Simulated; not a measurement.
# How the atoms sit in AlPO₄

AlPO₄ in the trigonal space group P3₁21, with a = 4.978 Å and c = 11.020 Å. The picture shows the structure after relaxing cell and atoms with PBEsol.

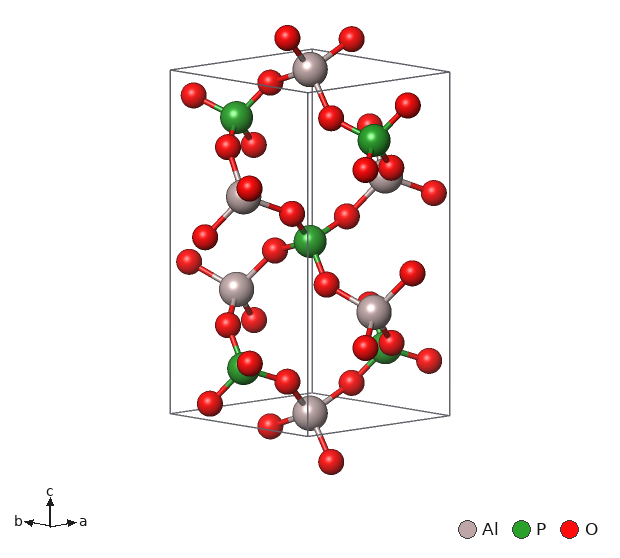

The frame is the conventional cell. Atoms beyond the cell are drawn where they complete the neighbours of those inside.

Each Al has four O neighbours, 1.74–1.75 Å away, at the corners of a tetrahedron. Around each P lie four O, at the corners of a tetrahedron, 1.54 Å away. No two AlO₄ tetrahedra have an atom in common. No two PO₄ tetrahedra have an atom in common. Each O is bound to one Al and one P. The bonds link all atoms into one three-dimensional net.

The conventional cell holds 3 formula units in 236.5 Å³, which makes a density of 2.57 g/cm³. The structure is taken as given: this run doesn't tell whether it is the form that the compound takes at room conditions.

The run (cell relaxation, PBEsol, AlPO4, 18 atoms, k-mesh 6×6×3, cutoff 420 eV) took 3.1 min on 1 thread of Arm Neoverse V2, shared host.
